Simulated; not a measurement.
## Single-point calculation, with input and output: C₂H₆S

- system: C₂H₆S
- method: RKS B3LYP-D4/def2-TZVPPD

The geometry comes from this level: PBE0-D4/def2-TZVP.

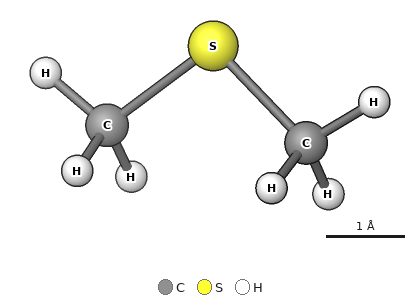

*The structure as given in the input (ball-and-stick view, seen at a tilt).*

Bond lengths as drawn: C–H 1.09 Å and C–S 1.80 Å.

Input:
```yaml
crystal:
  periodic: [false, false, false]
  atoms:
    - {symbol: C, position_ang: [0.943585, 1.054977, 0.197369]}
    - {symbol: S, position_ang: [-0.770269, 0.515318, 0.065305]}
    - {symbol: C, position_ang: [-0.610372, -1.271805, 0.228393]}
    - {symbol: H, position_ang: [1.315985, 0.779447, 1.183660]}
    - {symbol: H, position_ang: [0.954052, 2.141515, 0.112331]}
    - {symbol: H, position_ang: [1.567218, 0.611318, -0.577644]}
    - {symbol: H, position_ang: [-0.201113, -1.492064, 1.213968]}
    - {symbol: H, position_ang: [-1.610921, -1.699111, 0.163471]}
    - {symbol: H, position_ang: [0.028853, -1.692177, -0.546898]}
basis:
  gaussian: {orbitals: "def2-TZVPPD.json"}
hamiltonian: {xc: {name: B3LYP}, dispersion: d4}
```

Launch command:
```bash
dft run in.yaml --threads 4 --pin off --events-out ev --progress --plain --max-ram 9574MiB
```

The program's output:
```
Functional definition: B3LYP
  name "B3LYP"
  cite "Stephens, Devlin, Chabalowski & Frisch, J. Phys. Chem. 98, 11623 (1994) doi:10.1021/j100096a001"
  cite "Becke, Phys. Rev. A 38, 3098 (1988) doi:10.1103/PhysRevA.38.3098"
  cite "Lee, Yang & Parr, Phys. Rev. B 37, 785 (1988) doi:10.1103/PhysRevB.37.785"
  cite "Vosko, Wilk & Nusair, Can. J. Phys. 58, 1200 (1980) doi:10.1139/p80-159"
  parameter a0 = 0.2
  parameter ax = 0.72
  parameter ac = 0.81
  exchange = (1 - a0 - ax)*slater_x + ax*b88_x + a0*exact_x
  correlation = (1 - ac)*vwn_rpa_c + ac*lyp_c
1046 factors; their error is unknown
mean field evaluation 1: about -13000.8384 eV, gradient 6.1e1 eV
mean field evaluation 2: about -12995.3149 eV, gradient 7.4e1 eV
mean field evaluation 4: about -13009.2532 eV, gradient 1.9e0 eV
mean field evaluation 8: about -13009.2599 eV, gradient 2.0e-2 eV
mean field evaluation 16: about -13009.2590 eV, gradient 7.2e-5 eV
mean field -13009.25895818 eV, -478.0814487208 hartree, gradient 7.2e-5 eV, S^2 0.000000; 0 other end points of the search recorded, 0 dependent functions left out
reference -13009.25923180 eV, -478.0814587762 hartree; 17, 17 occupied and 210, 210 virtual orbitals, 1046 factors
Total energy: -13009.48383129 eV, -478.0897126551 hartree
```

Summary:

```csv
quantity,value
outcome,converged
total energy,−13009.4838 eV
mean-field energy,−13009.2592 eV
dispersion energy,−0.2246 eV
SCF solution under orbital rotations,stable
hardware,"4 threads of Intel Xeon, 31 GiB of memory available, shared host"
wall time,1.1 s (CPU time 3.8 s)
peak memory,0.53 GiB
```
